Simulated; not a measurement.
# Al2H (quartet): correlated methods under varied settings at angle Al2–Al1–H3 = 67.5°

Aim: run Al2H (quartet) at one geometry under a spread of methods and options, and see what each costs and gives.

The runs use an electronic-structure code, Gaussian basis; the settings change from run to run.

14 further runs of the same task are left out: 1 for a mislabelled method, 11 that didn't finish, 2 set aside as unsound or not needed.

## Step 1: What is computed

The geometry derives from a PBE0/def2-TZVP stationary point (not a proven minimum). One angle is set to the value named; bond lengths are kept.

3 atoms, charge 0, spin multiplicity 4.

Atoms are counted from 1 here; the program's logs count them from 0.

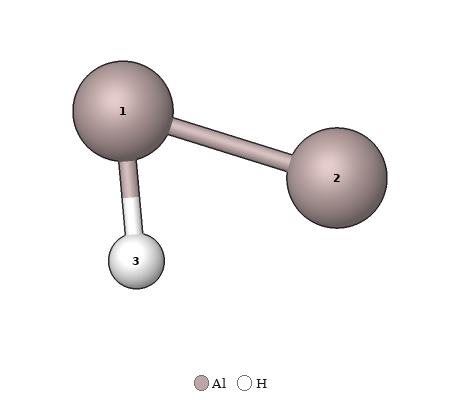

The geometry (aluminium light grey, hydrogen white); atoms are numbered from 1 in the order of the file.

## Step 2: MP2 on ROHF/6-31G*

The input, in.yaml:

```yaml
crystal:
  periodic: [false, false, false]
  atoms:
    - {symbol: Al, position_ang: [-0.987452, 0.000000, 0.627538]}
    - {symbol: Al, position_ang: [0.975162, 0.000000, -0.683839]}
    - {symbol: H, position_ang: [0.328970, 0.000000, 1.507142]}
basis:
  gaussian: {orbitals: "6-31G*"}
magnetization: {spin_polarized: false, initial_magnetization: 3}
correlation: {method: mp2, electrons: all}
output: {forces: true}
```

Started as:

```bash
$ dft run in.yaml --threads 1 --pin off --events-out ev --progress --plain --max-ram 2393MiB
```

What it wrote:

```text
Functional definition: HF
  name "HF"
  cite "Fock, Z. Phys. 61, 126 (1930) doi:10.1007/BF01340294"
  parent pbe
  exchange = exact_x
  correlation = 0
362 factors; integrals over basis functions are off by at most 8.9e-4 eV
mean field evaluation 1: about -13177.0287 eV, gradient 6.1e0 eV
mean field evaluation 2: about -13177.0477 eV, gradient 6.1e0 eV
mean field evaluation 4: about -13177.8381 eV, gradient 1.0e0 eV
mean field evaluation 8: about -13177.8638 eV, gradient 1.6e-1 eV
mean field evaluation 16: about -13176.9664 eV, gradient 4.9e0 eV
mean field -13177.86582076 eV, -484.2776366347 hartree, gradient 1.4e-6 eV, S^2 3.750000; 2 other end points of the search recorded, 0 dependent functions left out
mean field evaluation 32: about -13177.9561 eV, gradient 1.1e0 eV
reference -13177.86582076 eV, -484.2776366347 hartree; 15, 12 occupied and 25, 28 virtual orbitals, 362 factors
second order -2.55990276 eV of doubles, -0.07296682 eV of singles
the calculation of the forces begins
Total energy: -13180.49869034 eV, -484.3743928071 hartree
Atom 0 at    -0.987452     0.000000     0.627538 Å, force    -1.174363    -0.000000     0.337002 eV/Å
Atom 1 at     0.975162     0.000000    -0.683839 Å, force     0.894722     0.000000    -0.748548 eV/Å
Atom 2 at     0.328970     0.000000     1.507142 Å, force     0.279641    -0.000000     0.411546 eV/Å
Dipole moment:    -0.041985    -0.000000    -0.120124 e Å
```

It took 0.72 s on 1 thread of Arm Neoverse V1, shared host.

## Step 3: HF/6-31G

The input, in.yaml:

```yaml
crystal:
  periodic: [false, false, false]
  atoms:
    - {symbol: Al, position_ang: [-0.987452, 0.000000, 0.627538]}
    - {symbol: Al, position_ang: [0.975162, 0.000000, -0.683839]}
    - {symbol: H, position_ang: [0.328970, 0.000000, 1.507142]}
basis:
  gaussian: {orbitals: 6-31G}
magnetization: {spin_polarized: true, initial_magnetization: 3}
hamiltonian: {xc: hf}
output: {forces: true, orbitals: {seedname: orbitals}}
```

Launched as before.

What it wrote:

```text
Functional definition: HF
  name "HF"
  cite "Fock, Z. Phys. 61, 126 (1930) doi:10.1007/BF01340294"
  parent pbe
  exchange = exact_x
  correlation = 0
308 factors; integrals over basis functions are off by at most 1.5e-4 eV
mean field evaluation 1: about -13176.5103 eV, gradient 5.2e0 eV
mean field evaluation 2: about -13176.5269 eV, gradient 5.2e0 eV
mean field evaluation 4: about -13177.2956 eV, gradient 1.2e0 eV
mean field evaluation 8: about -13177.3851 eV, gradient 9.5e-2 eV
mean field evaluation 16: about -13177.2063 eV, gradient 1.2e0 eV
mean field evaluation 32: about -13177.3719 eV, gradient 2.9e-1 eV
mean field -13177.38552545 eV, -484.2599861074 hartree, gradient 2.5e-5 eV, S^2 3.791852; 0 other end points of the search recorded, 0 dependent functions left out
the calculation of the forces begins
reference -13177.38552545 eV, -484.2599861074 hartree; 15, 12 occupied and 13, 16 virtual orbitals, 308 factors
Total energy: -13177.38552545 eV, -484.2599861074 hartree
Atom 0 at    -0.987452     0.000000     0.627538 Å, force    -1.728379    -0.000000     0.505172 eV/Å
Atom 1 at     0.975162     0.000000    -0.683839 Å, force     1.355894    -0.000000    -1.215473 eV/Å
Atom 2 at     0.328970     0.000000     1.507142 Å, force     0.372485     0.000000     0.710301 eV/Å
Dipole moment:     0.063294    -0.000000    -0.249541 e Å
```

Run time: 0.33 s. Hardware: 1 thread of Arm Neoverse V1, shared host.

From the report: ⟨S²⟩ of the determinant 3.792 (pure quartet: 3.75).

## Step 4: MP2 on UHF/6-31G

in.yaml, as its differences from that of step 3:

```diff
@@ -7,5 +7,5 @@
 basis:
-  gaussian: {orbitals: 6-31G}
+  gaussian: {orbitals: 6-31G, point_charges: [{charge: 0.50, position_ang: [5.567, 0.575, -0.448]}]}
 magnetization: {spin_polarized: true, initial_magnetization: 3}
-hamiltonian: {xc: hf}
-output: {forces: true, orbitals: {seedname: orbitals}}
+correlation: {method: mp2, electrons: outside_noble_gas}
+output: {forces: true}
```

Same command.

What it wrote:

```text
Functional definition: HF
  name "HF"
  cite "Fock, Z. Phys. 61, 126 (1930) doi:10.1007/BF01340294"
  parent pbe
  exchange = exact_x
  correlation = 0
308 factors; integrals over basis functions are off by at most 1.5e-4 eV
mean field evaluation 1: about -13176.5054 eV, gradient 5.4e0 eV
mean field evaluation 2: about -13176.5215 eV, gradient 5.5e0 eV
mean field evaluation 4: about -13177.3069 eV, gradient 1.2e0 eV
mean field evaluation 8: about -13177.4084 eV, gradient 1.1e-1 eV
mean field evaluation 16: about -13177.1995 eV, gradient 1.1e0 eV
mean field -13177.40923246 eV, -484.2608573240 hartree, gradient 2.7e-6 eV, S^2 3.788760; 2 other end points of the search recorded, 0 dependent functions left out
10 core orbitals not correlated: weight in the atoms' cores, before any rotation towards them, 1.000 or more for the frozen orbitals, at most 0.000 for the correlated occupied ones
reference -13177.40923246 eV, -484.2608573240 hartree; 5, 2 occupied and 13, 16 virtual orbitals, 308 factors
second order -1.22825476 eV of doubles, -0.00000000 eV of singles
the calculation of the forces begins
Total energy: -13178.63748722 eV, -484.3059948539 hartree
Atom 0 at    -0.987452     0.000000     0.627538 Å, force    -1.925303    -0.001345     0.417385 eV/Å
Atom 1 at     0.975162     0.000000    -0.683839 Å, force     1.422861     0.007378    -1.176515 eV/Å
Atom 2 at     0.328970     0.000000     1.507142 Å, force     0.535039    -0.001206     0.768774 eV/Å
Dipole moment:    -0.262152    -0.015463    -0.084987 e Å
```

Wall time 0.39 s (1 thread of Arm Neoverse V1, shared host).

From the report: ⟨S²⟩ of the determinant 3.789 (pure quartet: 3.75).

## Step 5: NEVPT4(SD)(5,4)/6-31G

The input, in.yaml:

```yaml
crystal:
  periodic: [false, false, false]
  atoms:
    - {symbol: Al, position_ang: [-0.987452, 0.000000, 0.627538]}
    - {symbol: Al, position_ang: [0.975162, 0.000000, -0.683839]}
    - {symbol: H, position_ang: [0.328970, 0.000000, 1.507142]}
basis:
  gaussian: {orbitals: 6-31G}
magnetization: {spin_polarized: false, initial_magnetization: 3}
correlation: {method: fic_nevpt4_sd, electrons: valence, active_space: {window: {electrons: 5, orbitals: 4}}}
scf: {lower_state_search: full}
```

Same command.

What it wrote:

```text
Functional definition: HF
  name "HF"
  cite "Fock, Z. Phys. 61, 126 (1930) doi:10.1007/BF01340294"
  parent pbe
  exchange = exact_x
  correlation = 0
308 factors; integrals over basis functions are off by at most 1.5e-4 eV
mean field evaluation 1: about -13176.4056 eV, gradient 5.7e0 eV
mean field evaluation 2: about -13176.4167 eV, gradient 5.8e0 eV
mean field evaluation 4: about -13177.2059 eV, gradient 1.0e0 eV
mean field evaluation 8: about -13177.2536 eV, gradient 3.6e-2 eV
mean field evaluation 16: about -13177.2331 eV, gradient 3.9e-1 eV
mean field evaluation 32: about -13140.0425 eV, gradient 1.3e2 eV
mean field evaluation 64: about -13177.2537 eV, gradient 2.8e-6 eV
mean field evaluation 96: about -13177.2279 eV, gradient 2.0e-1 eV
mean field -13177.25368832 eV, -484.2551411822 hartree, gradient 4.4e-6 eV, S^2 3.750000; 7 other end points of the search recorded, 0 dependent functions left out
reference -13177.25368832 eV, -484.2551411822 hartree; 15, 12 occupied and 13, 16 virtual orbitals, 308 factors
state -13177.25368832 eV, -484.2551411822 hartree
state -13177.25368832 eV, -484.2551411822 hartree; corrected -13179.11443176 eV, -484.3235222426 hartree
WARN: 1 active orbitals are nearly empty or full. The corrections depend on them more than the energy does, and are more stable in an active space without them
Total energy: -13179.11443176 eV, -484.3235222426 hartree
```

Run time: 0.84 s. Hardware: 1 thread of Arm Neoverse V1, shared host.

From the report: 3 determinants; active occupations 2.00, 1.00, 1.00, 1.00. The report marks this result as in doubt.

## Step 6: BCCD(T) on ROHF/aug-cc-pVDZ

The input, in.yaml:

```yaml
crystal:
  periodic: [false, false, false]
  atoms:
    - {symbol: Al, position_ang: [-0.987452, 0.000000, 0.627538]}
    - {symbol: Al, position_ang: [0.975162, 0.000000, -0.683839]}
    - {symbol: H, position_ang: [0.328970, 0.000000, 1.507142]}
basis:
  gaussian: {orbitals: aug-cc-pVDZ}
magnetization: {spin_polarized: false, initial_magnetization: 3}
correlation: {method: bccd_t, electrons: outside_noble_gas}
scf: {lower_state_search: light}
```

Launched as before.

What it wrote:

```text
Functional definition: HF
  name "HF"
  cite "Fock, Z. Phys. 61, 126 (1930) doi:10.1007/BF01340294"
  parent pbe
  exchange = exact_x
  correlation = 0
629 factors; integrals over basis functions are off by at most 5.0e-4 eV
mean field evaluation 1: about -13177.7878 eV, gradient 6.2e0 eV
mean field evaluation 2: about -13177.7893 eV, gradient 6.2e0 eV
mean field evaluation 4: about -13178.7149 eV, gradient 1.1e0 eV
mean field evaluation 8: about -13178.7479 eV, gradient 5.8e-3 eV
mean field evaluation 16: about -13178.7134 eV, gradient 1.1e0 eV
mean field evaluation 32: about -13176.5344 eV, gradient 3.9e0 eV
mean field evaluation 64: about -13176.3232 eV, gradient 4.2e0 eV
mean field evaluation 96: about -13174.1743 eV, gradient 2.4e0 eV
mean field evaluation 128: about -13176.6210 eV, gradient 1.8e0 eV
mean field -13178.74794699 eV, -484.3100541759 hartree, gradient 2.7e-6 eV, S^2 3.750000; 4 other end points of the search recorded, 0 dependent functions left out
mean field evaluation 160: about -13177.8704 eV, gradient 6.4e0 eV
determinant -13178.74794699 eV, -484.3100541759 hartree, with singles and doubles -13181.97927797 eV, -484.4288033990 hartree
determinant -13176.89725367 eV, -484.2420424507 hartree, with singles and doubles -13179.81116546 eV, -484.3491267338 hartree
determinant -13176.54275832 eV, -484.2290149868 hartree, with singles and doubles -13179.94766743 eV, -484.3541430887 hartree
10 core orbitals not correlated: weight in the atoms' cores, before any rotation towards them, 1.000 or more for the frozen orbitals, at most 0.000 for the correlated occupied ones
reference -13178.74794699 eV, -484.3100541759 hartree; 5, 2 occupied and 48, 51 virtual orbitals, 629 factors
second order -2.42381499 eV of doubles, -0.07342934 eV of singles
cycle   1  -3.21858466 eV  change   -7.1e-2 eV  update   1.9e-2
cycle   2  -3.21964442 eV  change   -1.1e-3 eV  update   6.8e-3
cycle   3  -3.21997381 eV  change   -3.3e-4 eV  update   3.2e-3
cycle   4  -3.22001529 eV  change   -4.1e-5 eV  update   1.8e-3
cycle   5  -3.21980791 eV  change    2.1e-4 eV  update   9.3e-4
cycle   6  -3.21966739 eV  change    1.4e-4 eV  update   4.6e-4
cycle   7  -3.21969956 eV  change   -3.2e-5 eV  update   2.5e-4
cycle   8  -3.21966233 eV  change    3.7e-5 eV  update   1.5e-4
cycle   9  -3.21963793 eV  change    2.4e-5 eV  update   8.3e-5
cycle  10  -3.21963235 eV  change    5.6e-6 eV  update   4.3e-5
cycle  11  -3.21963126 eV  change    1.1e-6 eV  update   2.1e-5
cycle  12  -3.21963150 eV  change   -2.4e-7 eV  update   1.0e-5
cycle  13  -3.21963027 eV  change    1.2e-6 eV  update   5.0e-6
perturbative correction -0.13918702 eV, -0.0051150285 hartree
Total energy: -13182.10676428 eV, -484.4334884345 hartree
```

Wall time 3.9 s (1 thread of Arm Neoverse V1, shared host).

From the report: correlation -3.3588 eV; largest double amplitude 0.04.

## Step 7: MRCISD+Q(relaxed)(3,6)/6-31G*

The input, in.yaml:

```yaml
crystal:
  periodic: [false, false, false]
  atoms:
    - {symbol: Al, position_ang: [-0.987452, 0.000000, 0.627538]}
    - {symbol: Al, position_ang: [0.975162, 0.000000, -0.683839]}
    - {symbol: H, position_ang: [0.328970, 0.000000, 1.507142]}
basis:
  gaussian: {orbitals: "6-31G*"}
magnetization: {spin_polarized: false, initial_magnetization: 3}
correlation: {method: fic_mrcisd_q_relaxed, electrons: valence, active_space: {window: {electrons: 3, orbitals: 6}, states: [{multiplicity: 4, weights: [0.5, 1]}], root: 1}}
scf: {lower_state_search: off}
```

Same command.

What it wrote:

```text
Functional definition: HF
  name "HF"
  cite "Fock, Z. Phys. 61, 126 (1930) doi:10.1007/BF01340294"
  parent pbe
  exchange = exact_x
  correlation = 0
these checks for a lower state are left out or cut short: stability, starts, cluster_reference, orbital_swaps, neighbouring_geometries, increment
667 factors; integrals over basis functions are off by at most 1.7e-7 eV
mean field evaluation 1: about -13177.0199 eV, gradient 6.1e0 eV
mean field evaluation 2: about -13177.0460 eV, gradient 6.2e0 eV
mean field evaluation 4: about -13177.8379 eV, gradient 1.0e0 eV
mean field evaluation 8: about -13177.8638 eV, gradient 1.6e-1 eV
mean field evaluation 16: about -13177.8658 eV, gradient 2.2e-6 eV
mean field -13177.86584524 eV, -484.2776375344 hartree, gradient 2.2e-6 eV, S^2 3.750000; 0 other end points of the search recorded, 0 dependent functions left out
reference -13177.86584524 eV, -484.2776375344 hartree; 15, 12 occupied and 25, 28 virtual orbitals, 667 factors
state -13177.93824104 eV, -484.2802980310 hartree
state -13175.74498544 eV, -484.1996973740 hartree
contracted CI cycle   1: correlation 0.00000000 eV, 0.0000000000 hartree, residual 9.37e0 eV
contracted CI cycle   2: correlation -2.46505023 eV, -0.0905889251 hartree, residual 2.02e0 eV
contracted CI cycle   3: correlation -2.60224873 eV, -0.0956308770 hartree, residual 7.65e-1 eV
contracted CI cycle   4: correlation -2.62262889 eV, -0.0963798341 hartree, residual 3.24e-1 eV
contracted CI cycle   5: correlation -2.62649331 eV, -0.0965218490 hartree, residual 1.28e-1 eV
contracted CI cycle   6: correlation -2.62709979 eV, -0.0965441367 hartree, residual 5.21e-2 eV
contracted CI cycle   7: correlation -2.62722106 eV, -0.0965485931 hartree, residual 2.45e-2 eV
contracted CI cycle   8: correlation -2.62724919 eV, -0.0965496268 hartree, residual 1.21e-2 eV
contracted CI cycle   9: correlation -2.62725631 eV, -0.0965498884 hartree, residual 6.29e-3 eV
contracted CI cycle  10: correlation -2.62725810 eV, -0.0965499545 hartree, residual 3.48e-3 eV
contracted CI cycle  11: correlation -2.62725871 eV, -0.0965499767 hartree, residual 1.99e-3 eV
contracted CI cycle  12: correlation -2.62725890 eV, -0.0965499836 hartree, residual 9.30e-4 eV
state -13177.93824104 eV, -484.2802980310 hartree; corrected -13180.84349230 eV, -484.3870640454 hartree
contracted CI cycle   1: correlation 0.00000000 eV, 0.0000000000 hartree, residual 9.29e0 eV
contracted CI cycle   2: correlation -2.50818907 eV, -0.0921742484 hartree, residual 1.98e0 eV
contracted CI cycle   3: correlation -2.66800199 eV, -0.0980472645 hartree, residual 1.13e0 eV
contracted CI cycle   4: correlation -2.70890062 eV, -0.0995502616 hartree, residual 5.92e-1 eV
contracted CI cycle   5: correlation -2.76750961 eV, -0.1017041023 hartree, residual 1.56e0 eV
contracted CI cycle   6: correlation -2.68411412 eV, -0.0986393747 hartree, residual 8.47e-1 eV
contracted CI cycle   7: correlation -2.70761194 eV, -0.0995029033 hartree, residual 3.13e-1 eV
contracted CI cycle   8: correlation -2.71143054 eV, -0.0996432345 hartree, residual 1.49e-1 eV
contracted CI cycle   9: correlation -2.71231141 eV, -0.0996756060 hartree, residual 1.09e-1 eV
contracted CI cycle  10: correlation -2.71286942 eV, -0.0996961125 hartree, residual 7.20e-2 eV
contracted CI cycle  11: correlation -2.70322359 eV, -0.0993416345 hartree, residual 1.78e0 eV
contracted CI cycle  12: correlation -2.71256111 eV, -0.0996847823 hartree, residual 6.46e-2 eV
contracted CI cycle  13: correlation -2.71284101 eV, -0.0996950681 hartree, residual 4.86e-2 eV
contracted CI cycle  14: correlation -2.71299310 eV, -0.0997006576 hartree, residual 3.79e-2 eV
contracted CI cycle  15: correlation -2.71307813 eV, -0.0997037822 hartree, residual 3.75e-2 eV
contracted CI cycle  16: correlation -2.71314753 eV, -0.0997063328 hartree, residual 3.01e-2 eV
contracted CI cycle  17: correlation -2.71297779 eV, -0.0997000949 hartree, residual 8.23e-2 eV
contracted CI cycle  18: correlation -2.71310957 eV, -0.0997049377 hartree, residual 1.58e-2 eV
contracted CI cycle  19: correlation -2.71312120 eV, -0.0997053651 hartree, residual 8.47e-3 eV
contracted CI cycle  20: correlation -2.71312407 eV, -0.0997054707 hartree, residual 4.31e-3 eV
contracted CI cycle  21: correlation -2.71312542 eV, -0.0997055202 hartree, residual 5.33e-3 eV
contracted CI cycle  22: correlation -2.71313157 eV, -0.0997057461 hartree, residual 2.18e-2 eV
contracted CI cycle  23: correlation -2.71312460 eV, -0.0997054900 hartree, residual 3.62e-3 eV
contracted CI cycle  24: correlation -2.71312518 eV, -0.0997055115 hartree, residual 1.57e-3 eV
contracted CI cycle  25: correlation -2.71312532 eV, -0.0997055164 hartree, residual 9.91e-4 eV
contracted CI cycle  26: correlation -2.71312536 eV, -0.0997055178 hartree, residual 5.77e-4 eV
state -13175.74498544 eV, -484.1996973740 hartree; corrected -13178.80487813 eV, -484.3121463564 hartree
Total energy: -13178.80487813 eV, -484.3121463564 hartree
Checks for a lower state left out: stability, starts, cluster_reference, orbital_swaps, neighbouring_geometries, increment
```

Run time: 2.4 s. Hardware: 1 thread of Arm Neoverse V1, shared host.

From the report: 12 determinants; active occupations (of the averaged states) 0.99, 0.97, 0.65, 0.35, 0.03, 0.01.

## Step 8: All runs side by side

Where basis and cores are those of an earlier FCI/6-31G run (-13179.2712 eV), and the state is the same kind, the miss against it is given. † marks a result that the program doubts.

```
                                                       level         correlated  functions  energy (eV)  from FCI (meV)    time
                                          MP2 on ROHF/6-31G*                all         40  -13180.4987                  0.72 s
                                                    HF/6-31G                            28  -13177.3855          1885.7  0.33 s
                    MP2 on UHF/6-31G (beside a point charge)  outside noble gas         28  -13178.6375                  0.39 s
                                     NEVPT4(SD)(5,4)/6-31G †            valence         28  -13179.1144                  0.84 s
                                 BCCD(T) on ROHF/aug-cc-pVDZ  outside noble gas         63  -13182.1068                   3.9 s
MRCISD+Q(relaxed)(3,6)/6-31G* (excited root 1 of an average)            valence         40  -13178.8049                   2.4 s
```

## Step 9: Outcome

| quantity | value |
| --- | --- |
| runs | 6 |
| quickest | HF/6-31G, 0.33 s |
| slowest | BCCD(T) on ROHF/aug-cc-pVDZ, 3.9 s |

**Reading.** Total energies in different bases, with other cores or another treatment of relativity can't be set against each other. BCCD(T) on ROHF/aug-cc-pVDZ took 12 times as long as HF/6-31G; the jobs differ in more than the method. Hartree-Fock, CASSCF and CASCI lack dynamic correlation by design.
